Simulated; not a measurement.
# TaRu: a sublattice displacement scan

The task, for TaRu: map the energy as every Ta atom is pushed off its site.

Program: an electronic-structure code. Level of theory: DFT PBE, scalar-relativistic, plane waves, PAW. These are calculated values, not measurements.

1 further run of the same task is left out (it didn't finish).

### Step 1. The structure to begin with

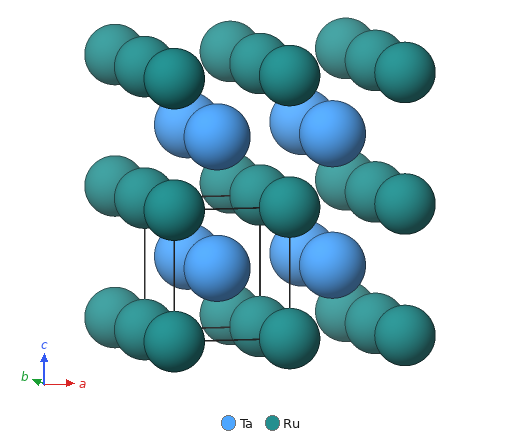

Start, viewed slightly off an axis; tantalum blue, ruthenium teal. 2×2×2 cells are drawn. Atoms on the faces are drawn again on the opposite ones.

Structure file:

```cif
data_structure
_symmetry_space_group_name_H-M 'P4/mmm'
_symmetry_Int_Tables_number 123
_cell_length_a 3.0530
_cell_length_b 3.0530
_cell_length_c 3.3890
_cell_angle_alpha 90.000
_cell_angle_beta 90.000
_cell_angle_gamma 90.000
_cell_volume 31.59
loop_
_atom_site_label
_atom_site_type_symbol
_atom_site_symmetry_multiplicity
_atom_site_Wyckoff_symbol
_atom_site_fract_x
_atom_site_fract_y
_atom_site_fract_z
_atom_site_occupancy
Ta1 Ta 1 d 0.50000 0.50000 0.50000 1
Ru1 Ru 1 a 0.00000 0.00000 0.00000 1
```

The structure comes from the Crystallography Open Database.

### Step 2. A first look at the start

input.yaml reads:

```yaml
crystal:
  lattice:
    - [3.053, 0.0, 0.0]
    - [0.0, 3.053, 0.0]
    - [0.0, 0.0, 3.389]
  atoms:
    - { symbol: Ta, position: [0.5, 0.5, 0.5] }
    - { symbol: Ru, position: [0.0, 0.0, 0.0] }
basis:
  ecutwfc: 420
kpoints:
  mp_grid: { grid: [6, 6, 6] }
hamiltonian:
  xc: pbe
scf:
  occupations: { method: gaussian, width: 0.1 }
output:
  forces: true
  stress: true
  eigenvalues: true
```

Started as:

```console
> dft run input.yaml --threads 1 --pin off --max-ram 1228MiB --backend cpu --events-out ev --progress --plain --runs-dir out
```

Output, shortened:

```text
Warning: RAYON_NUM_THREADS=1 ignored (pool sized by the plan → 1); use --threads N
[...]
Pseudopotentials: kind: paw
Pseudopotential: Ta, paw, valence charge 13, recommended cutoff 420 eV (normal), Ta.paw
Pseudopotential: Ru, paw, valence charge 16, recommended cutoff 420 eV (normal), Ru.paw
Functional definition: PBE
[...]
Crystal: 2 atoms, lattice volume = 31.588 Å³
Basis set: ecut = 420 eV, 643 PW (Γ), exchange–correlation on 48×48×48 points (8 copies of the dense FFT grid, shifted against one another)
Bands: 19, of which v1, the nominal top of the filled ones, is band 15 counted from 1 (14 counted from 0)
Symmetry: 16 space group operations
Space group: P4/mmm (ITA 123), of the structure as read, at distance tolerance 3.2e-5 Å
k-points: 40 of 216
[...]
SCF iter   1: F=—  HF=-15811.559453 eV  |F-HF|=—  |Δ(HF+E_count)|=         —  Δρ=5.41e-3  dr2=6.03e-3  ethr=1.77e-3  ⟨swp⟩=5.0  Hψ=3239  notcnv=0
[...]
SCF iter   6: F=-15811.559098 eV  HF=-15811.559098 eV  |F-HF|=3.20e-9  |Δ(HF+E_count)|=   1.37e-8  Δρ=4.32e-6  dr2=4.70e-9  ethr=3.42e-10  ⟨swp⟩=3.4  Hψ=3099  notcnv=0
[...]
SCF converged after 6 iterations
Free energy (F): -15811.559098 eV
[...]
E sigma→0 (E₀):  -15811.554304 eV
Entropy (-TS):   -0.009588 eV (-4.794 meV/atom)
Fermi energy:    21.514869 eV
[...]
--- Forces (eV/Å), atoms counted from 1 ---
  atom   1  Ta     0.00000000     0.00000000     0.00000000
  atom   2  Ru     0.00000000     0.00000000     0.00000000
[...]
--- Stress (GPa, compression-positive) ---
        2.485737       0.000000       0.000000
        0.000000       2.485737       0.000000
        0.000000       0.000000       3.555688
  P = ⅓ Tr σ = 2.8424 GPa (28.424 kbar)
--- Band table (eV; the first three rows and the last of 40) ---
  k-point 0: bands = ["-51.5413", "-46.8992", "-21.5428", "-21.4950", "-21.4950", "-13.3209", "-13.1990", "-13.1990", "12.7947", "15.5928", "15.8094", "19.0668", "19.0668", "19.9115", "21.8970", "23.2397", "25.7973", "25.9028", "25.9028"]
[...]
```

Run time: 2.9 s. Hardware: 1 thread of an x86-64 CPU, shared host; peak memory 0.37 GiB.

The cell is taken as given, not relaxed at this level.

### Step 3. Zero of the scan

Edit input.yaml of step 2 so:

```diff
@@ -11,3 +11,3 @@
 kpoints:
-  mp_grid: { grid: [6, 6, 6] }
+  mp_grid: { grid: [16, 16, 14] }
 hamiltonian:
@@ -15,3 +15,3 @@
 scf:
-  occupations: { method: gaussian, width: 0.1 }
+  occupations: { method: gaussian, width: 0.15 }
 output:
@@ -20 +20,5 @@
   eigenvalues: true
+  write_density: true
+  write_potential: true
+  elf: true
+  volumetric_format: npy
```

Started as:

```console
> dft run input.yaml --threads 1 --pin off --max-ram 1228MiB --backend cpu --events-out ev --progress --plain --runs-dir out
```

Output, shortened:

```text
Warning: RAYON_NUM_THREADS=1 ignored (pool sized by the plan → 1); use --threads N
[...]
Pseudopotentials: kind: paw
Pseudopotential: Ta, paw, valence charge 13, recommended cutoff 420 eV (normal), Ta.paw
Pseudopotential: Ru, paw, valence charge 16, recommended cutoff 420 eV (normal), Ru.paw
Functional definition: PBE
[...]
Crystal: 2 atoms, lattice volume = 31.588 Å³
Basis set: ecut = 420 eV, 643 PW (Γ), exchange–correlation on 48×48×48 points (8 copies of the dense FFT grid, shifted against one another)
Bands: 19, of which v1, the nominal top of the filled ones, is band 15 counted from 1 (14 counted from 0)
Symmetry: 16 space group operations
Space group: P4/mmm (ITA 123), of the structure as read, at distance tolerance 3.2e-5 Å
k-points: 360 of 3584
[...]
SCF iter   1: F=—  HF=-15811.562403 eV  |F-HF|=—  |Δ(HF+E_count)|=         —  Δρ=3.61e-3  dr2=4.34e-3  ethr=1.77e-3  ⟨swp⟩=5.0  Hψ=28094  notcnv=0
[...]
SCF converged after 6 iterations
Free energy (F): -15811.563044 eV
[...]
E sigma→0 (E₀):  -15811.552179 eV
Entropy (-TS):   -0.021730 eV (-10.865 meV/atom)
Fermi energy:    21.472807 eV
[...]
--- Forces (eV/Å), atoms counted from 1 ---
  atom   1  Ta     0.00000000     0.00000000     0.00000000
  atom   2  Ru    -0.00000000     0.00000000     0.00000000
[...]
--- Stress (GPa, compression-positive) ---
        2.700823       0.000000       0.000000
        0.000000       2.700823       0.000000
        0.000000       0.000000       4.157208
  P = ⅓ Tr σ = 3.1863 GPa (31.863 kbar)
--- Band table (eV; the first three rows and the last of 360) ---
  k-point 0: bands = ["-51.4869", "-46.9333", "-21.4859", "-21.4468", "-21.4468", "-13.3628", "-13.2258", "-13.2258", "12.7950", "15.6036", "15.8225", "19.0906", "19.0906", "19.9366", "21.9040", "23.2464", "25.7882", "25.8925", "25.8925"]
[...]
```

Wall time 12 s (1 thread of an x86-64 CPU, shared host); peak memory 0.5 GiB.

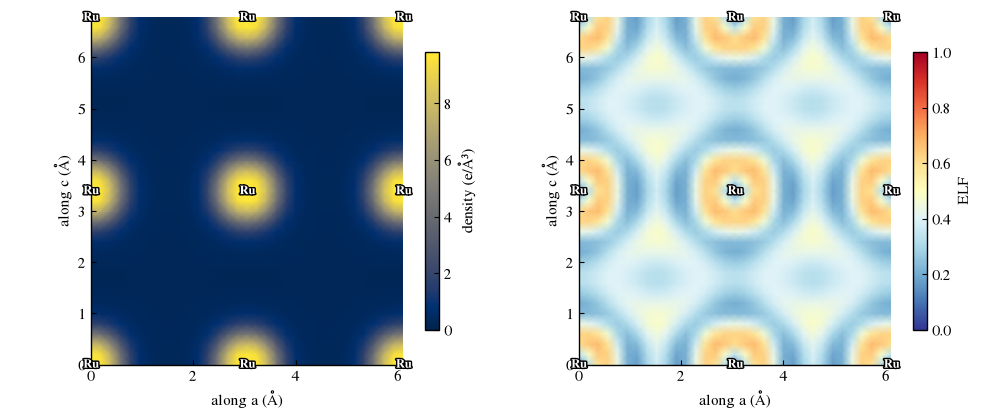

Density (left) and ELF (right) in a lattice plane of the grid's cell (edges 3.05 and 3.39 Å, at 0.000 of the third edge), which holds Ru. Only atoms in the plane are labelled. Both are smooth fields of the valence electrons: close to the nuclei they are not physical.

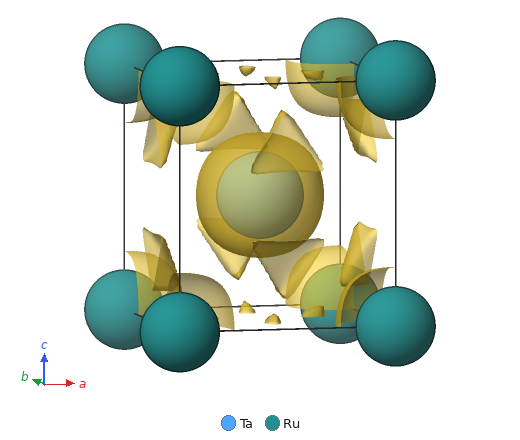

Surface of ELF = 0.42, drawn in one cell.

The highest ELF values outside the cores: 0.48 between the atoms, 1.7 Å from Ru.

Reference values: F = -15811.5630 eV; pressure 3.19 GPa; largest force 0.000 eV/Å; gap on the mesh none (metal).

### Step 4. Changing settings: ecutrho_ratio 12, preconditioner kerker

Edit input.yaml of step 3 so:

```diff
@@ -10,2 +10,3 @@
   ecutwfc: 420
+  ecutrho_ratio: 12
 kpoints:
@@ -16,9 +17,6 @@
   occupations: { method: gaussian, width: 0.15 }
+  mixing: { preconditioner: kerker }
 output:
   forces: true
+  eigenvalues: true
   stress: true
-  eigenvalues: true
-  write_density: true
-  write_potential: true
-  elf: true
-  volumetric_format: npy
```

Started as:

```console
> dft run input.yaml --threads 1 --pin off --max-ram 1228MiB --backend cpu --events-out ev --progress --plain --runs-dir out
```

Output, shortened:

```text
Warning: RAYON_NUM_THREADS=1 ignored (pool sized by the plan → 1); use --threads N
[...]
Pseudopotentials: kind: paw
Pseudopotential: Ta, paw, valence charge 13, recommended cutoff 420 eV (normal), Ta.paw
Pseudopotential: Ru, paw, valence charge 16, recommended cutoff 420 eV (normal), Ru.paw
Functional definition: PBE
[...]
Crystal: 2 atoms, lattice volume = 31.588 Å³
Basis set: ecut = 420 eV, 643 PW (Γ), exchange–correlation on 72×72×80 points (8 copies of the dense FFT grid, shifted against one another)
Bands: 19, of which v1, the nominal top of the filled ones, is band 15 counted from 1 (14 counted from 0)
Symmetry: 16 space group operations
Space group: P4/mmm (ITA 123), of the structure as read, at distance tolerance 3.2e-5 Å
k-points: 360 of 3584
[...]
SCF iter   1: F=—  HF=-15811.562428 eV  |F-HF|=—  |Δ(HF+E_count)|=         —  Δρ=3.66e-3  dr2=4.34e-3  ethr=1.77e-3  ⟨swp⟩=5.0  Hψ=28037  notcnv=0
[...]
SCF iter   6: F=-15811.563036 eV  HF=-15811.563036 eV  |F-HF|=5.93e-8  |Δ(HF+E_count)|=   1.24e-7  Δρ=1.35e-5  dr2=8.41e-8  ethr=3.45e-10  ⟨swp⟩=3.4  Hψ=28882  notcnv=0
[...]
SCF converged after 6 iterations
Free energy (F): -15811.563036 eV
[...]
E sigma→0 (E₀):  -15811.552171 eV
Entropy (-TS):   -0.021730 eV (-10.865 meV/atom)
Fermi energy:    21.472818 eV
[...]
--- Forces (eV/Å), atoms counted from 1 ---
  atom   1  Ta     0.00000000    -0.00000000     0.00000000
  atom   2  Ru    -0.00000000    -0.00000000     0.00000000
[...]
--- Stress (GPa, compression-positive) ---
        2.700484       0.000000       0.000000
        0.000000       2.700484       0.000000
        0.000000       0.000000       4.155987
  P = ⅓ Tr σ = 3.1857 GPa (31.857 kbar)
--- Band table (eV; the first three rows and the last of 360) ---
  k-point 0: bands = ["-51.4867", "-46.9335", "-21.4857", "-21.4466", "-21.4466", "-13.3629", "-13.2259", "-13.2259", "12.7950", "15.6036", "15.8225", "19.0906", "19.0906", "19.9367", "21.9040", "23.2464", "25.7881", "25.8925", "25.8925"]
[...]
```

Wall time 13 s (1 thread of an x86-64 CPU, shared host); peak memory 0.55 GiB.

```
    run     ending  energy change  pressure (GPa)  gap (eV)  force (eV/Å)  cycles  time
 step 3  converged              0             3.2      0.00          0.00       6  12 s
variant  converged   0.0 meV/atom             3.2      0.00          0.00       6  13 s
```

Changing the numerical grids and mixing leaves the energy as it was (0.0 meV/atom).

### Step 5. Next: a sublattice displacement scan

Every Ta atom is moved by x along the Cartesian unit vector (0.000, 0.000, 1.000); the cell and all other atoms stay fixed. Forces below are components along that vector, summed over the moved atoms.

### Step 6. Point x = -0.500 Å

Edit input.yaml of step 3 so:

```diff
@@ -6,3 +6,3 @@
   atoms:
-    - { symbol: Ta, position: [0.5, 0.5, 0.5] }
+    - { symbol: Ta, position: [0.5, 0.5, 0.3524638536] }
     - { symbol: Ru, position: [0.0, 0.0, 0.0] }
@@ -20,5 +20 @@
   eigenvalues: true
-  write_density: true
-  write_potential: true
-  elf: true
-  volumetric_format: npy
```

Started as:

```console
> dft run input.yaml --threads 1 --pin off --max-ram 1228MiB --backend cpu --events-out ev --progress --plain --runs-dir out
```

Output, shortened:

```text
Warning: RAYON_NUM_THREADS=1 ignored (pool sized by the plan → 1); use --threads N
[...]
Pseudopotentials: kind: paw
Pseudopotential: Ta, paw, valence charge 13, recommended cutoff 420 eV (normal), Ta.paw
Pseudopotential: Ru, paw, valence charge 16, recommended cutoff 420 eV (normal), Ru.paw
Functional definition: PBE
[...]
Crystal: 2 atoms, lattice volume = 31.588 Å³
Basis set: ecut = 420 eV, 643 PW (Γ), exchange–correlation on 48×48×48 points (8 copies of the dense FFT grid, shifted against one another)
Bands: 19, of which v1, the nominal top of the filled ones, is band 15 counted from 1 (14 counted from 0)
Symmetry: 8 space group operations
Space group: P4mm (ITA 99), of the structure as read, at distance tolerance 3.2e-5 Å
k-points: 360 of 3584 (time reversal used)
[...]
SCF iter   1: F=—  HF=-15810.667517 eV  |F-HF|=—  |Δ(HF+E_count)|=         —  Δρ=1.08e-2  dr2=5.16e-2  ethr=1.77e-3  ⟨swp⟩=5.1  Hψ=29349  notcnv=0
[...]
SCF iter   7: F=-15810.661933 eV  HF=-15810.661933 eV  |F-HF|=4.32e-9  |Δ(HF+E_count)|=   4.74e-8  Δρ=8.27e-6  dr2=9.48e-9  ethr=3.45e-10  ⟨swp⟩=4.4  Hψ=24638  notcnv=0
[...]
SCF converged after 7 iterations
Free energy (F): -15810.661933 eV
[...]
E sigma→0 (E₀):  -15810.647894 eV
Entropy (-TS):   -0.028078 eV (-14.039 meV/atom)
Fermi energy:    21.353908 eV
[...]
--- Forces (eV/Å), atoms counted from 1 ---
  atom   1  Ta    -0.00000000     0.00000000     3.68892155
  atom   2  Ru     0.00000000     0.00000000    -3.68887929
[...]
--- Stress (GPa, compression-positive) ---
       28.963476       0.000000       0.000000
        0.000000      28.963476       0.000000
        0.000000       0.000000      16.247181
  P = ⅓ Tr σ = 24.7247 GPa (247.247 kbar)
--- Band table (eV; the first three rows and the last of 360) ---
  k-point 0: bands = ["-51.5740", "-46.6803", "-21.6543", "-21.6543", "-21.4930", "-13.2050", "-13.0487", "-13.0487", "12.9488", "14.9724", "16.0829", "18.8265", "19.4529", "19.4529", "21.3197", "22.6865", "24.8384", "24.8384", "26.5676"]
[...]
```

Wall time 28 s (1 thread of an x86-64 CPU, shared host); peak memory 0.55 GiB.

### Step 7. Point x = 0.375 Å

Edit input.yaml of step 6 so:

```diff
@@ -6,3 +6,3 @@
   atoms:
-    - { symbol: Ta, position: [0.5, 0.5, 0.3524638536] }
+    - { symbol: Ta, position: [0.5, 0.5, 0.6106521098] }
     - { symbol: Ru, position: [0.0, 0.0, 0.0] }
```

Started as:

```console
> dft run input.yaml --threads 1 --pin off --max-ram 1228MiB --backend cpu --events-out ev --progress --plain --runs-dir out
```

Output, shortened:

```text
Warning: RAYON_NUM_THREADS=1 ignored (pool sized by the plan → 1); use --threads N
[...]
Pseudopotentials: kind: paw
Pseudopotential: Ta, paw, valence charge 13, recommended cutoff 420 eV (normal), Ta.paw
Pseudopotential: Ru, paw, valence charge 16, recommended cutoff 420 eV (normal), Ru.paw
Functional definition: PBE
[...]
Crystal: 2 atoms, lattice volume = 31.588 Å³
Basis set: ecut = 420 eV, 643 PW (Γ), exchange–correlation on 48×48×48 points (8 copies of the dense FFT grid, shifted against one another)
Bands: 19, of which v1, the nominal top of the filled ones, is band 15 counted from 1 (14 counted from 0)
Symmetry: 8 space group operations
Space group: P4mm (ITA 99), of the structure as read, at distance tolerance 3.2e-5 Å
k-points: 360 of 3584 (time reversal used)
[...]
SCF converged after 6 iterations
Free energy (F): -15811.078295 eV
[...]
E sigma→0 (E₀):  -15811.066635 eV
Entropy (-TS):   -0.023321 eV (-11.660 meV/atom)
Fermi energy:    21.409609 eV
[...]
--- Forces (eV/Å), atoms counted from 1 ---
  atom   1  Ta     0.00000000     0.00000000    -2.92028960
  atom   2  Ru    -0.00000000     0.00000000     2.92069099
[...]
--- Stress (GPa, compression-positive) ---
       16.003613       0.000000      -0.000000
        0.000000      16.003613       0.000000
       -0.000000       0.000000      13.607267
  P = ⅓ Tr σ = 15.2048 GPa (152.048 kbar)
--- Band table (eV; the first three rows and the last of 360) ---
  k-point 0: bands = ["-51.5496", "-46.7538", "-21.5833", "-21.5833", "-21.4896", "-13.2464", "-13.0918", "-13.0918", "12.8856", "15.3235", "15.8555", "19.2897", "19.2897", "19.2940", "22.0025", "22.3445", "25.2750", "25.2750", "26.2235"]
[...]
```

Wall time 30 s (1 thread of an x86-64 CPU, shared host); peak memory 0.56 GiB.

### Step 8. At x = -0.250 Å

Edit input.yaml of step 7 so:

```diff
@@ -6,3 +6,3 @@
   atoms:
-    - { symbol: Ta, position: [0.5, 0.5, 0.6106521098] }
+    - { symbol: Ta, position: [0.5, 0.5, 0.4262319268] }
     - { symbol: Ru, position: [0.0, 0.0, 0.0] }
```

Started as:

```console
> dft run input.yaml --threads 1 --pin off --max-ram 1228MiB --backend cpu --events-out ev --progress --plain --runs-dir out
```

Output, shortened:

```text
Warning: RAYON_NUM_THREADS=1 ignored (pool sized by the plan → 1); use --threads N
[...]
Pseudopotentials: kind: paw
Pseudopotential: Ta, paw, valence charge 13, recommended cutoff 420 eV (normal), Ta.paw
Pseudopotential: Ru, paw, valence charge 16, recommended cutoff 420 eV (normal), Ru.paw
Functional definition: PBE
[...]
Crystal: 2 atoms, lattice volume = 31.588 Å³
Basis set: ecut = 420 eV, 643 PW (Γ), exchange–correlation on 48×48×48 points (8 copies of the dense FFT grid, shifted against one another)
Bands: 19, of which v1, the nominal top of the filled ones, is band 15 counted from 1 (14 counted from 0)
Symmetry: 8 space group operations
Space group: P4mm (ITA 99), of the structure as read, at distance tolerance 3.2e-5 Å
k-points: 360 of 3584 (time reversal used)
[...]
SCF iter   1: F=—  HF=-15811.367589 eV  |F-HF|=—  |Δ(HF+E_count)|=         —  Δρ=4.09e-3  dr2=4.16e-3  ethr=1.77e-3  ⟨swp⟩=5.0  Hψ=28020  notcnv=0
[...]
SCF iter   6: F=-15811.368420 eV  HF=-15811.368420 eV  |F-HF|=4.85e-8  |Δ(HF+E_count)|=   2.89e-8  Δρ=1.12e-5  dr2=5.93e-8  ethr=3.45e-10  ⟨swp⟩=5.5  Hψ=28715  notcnv=0
[...]
SCF converged after 6 iterations
Free energy (F): -15811.368420 eV
[...]
E sigma→0 (E₀):  -15811.358171 eV
Entropy (-TS):   -0.020497 eV (-10.248 meV/atom)
Fermi energy:    21.454670 eV
[...]
--- Forces (eV/Å), atoms counted from 1 ---
  atom   1  Ta    -0.00000000     0.00000000     1.72726760
  atom   2  Ru     0.00000000     0.00000000    -1.72751726
[...]
--- Stress (GPa, compression-positive) ---
        7.990191       0.000000      -0.000000
        0.000000       7.990191       0.000000
       -0.000000       0.000000       9.193010
  P = ⅓ Tr σ = 8.3911 GPa (83.911 kbar)
--- Band table (eV; the first three rows and the last of 360) ---
  k-point 0: bands = ["-51.5196", "-46.8391", "-21.5156", "-21.5156", "-21.4855", "-13.3004", "-13.1523", "-13.1523", "12.8369", "15.5939", "15.7099", "19.1768", "19.1768", "19.6447", "22.0999", "22.6110", "25.6123", "25.6123", "25.9821"]
[...]
```

Wall time 25 s (1 thread of an x86-64 CPU, shared host); peak memory 0.55 GiB.

### Step 9. Results of the scan

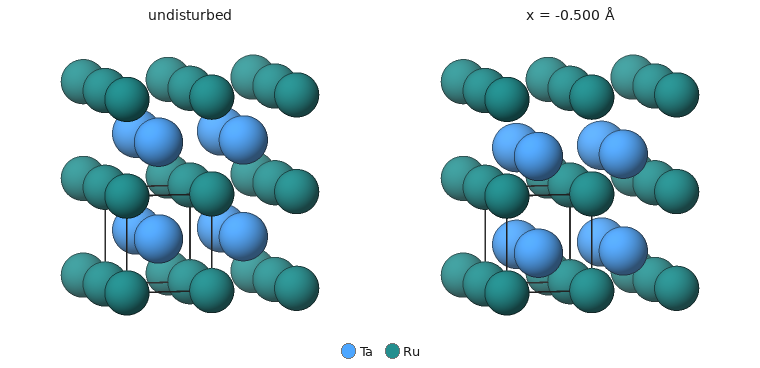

The undisturbed cell and the costliest point of the scan, at one scale, with neighbouring cells.

The scan, with free energies counted from the undisturbed cell:

```
 x (Å)  ΔE (meV/cell)  force on the moved atoms (eV/Å)  pressure (GPa)
-0.500          901.1                            3.689            24.7
-0.250          194.6                            1.727             8.4
 0.000            0.0                            0.000             3.2
 0.375          484.7                           -2.920            15.2
```

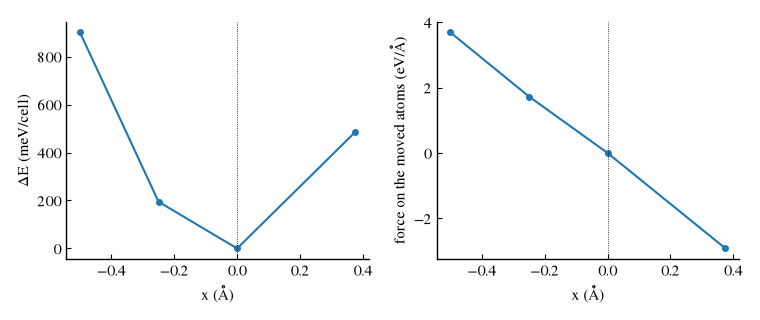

ΔE and force on the moved atoms along the scan.

### Step 10. What came out

| quantity | value |
| --- | --- |
| force constant along x, from the points at -0.250, 0 and 0.375 Å | 7.26 eV/Å² |
| step 4, run with ecutrho_ratio 12, preconditioner kerker (against step 3) | 0.0 meV/atom |

In words: The restoring force grows by 7.26 eV/Å per Å near the site. The step of 0.38 Å is wide, so anharmonic terms mix in. No sampled point lies below the undisturbed cell. The runs treat Ta without spin-orbit coupling.
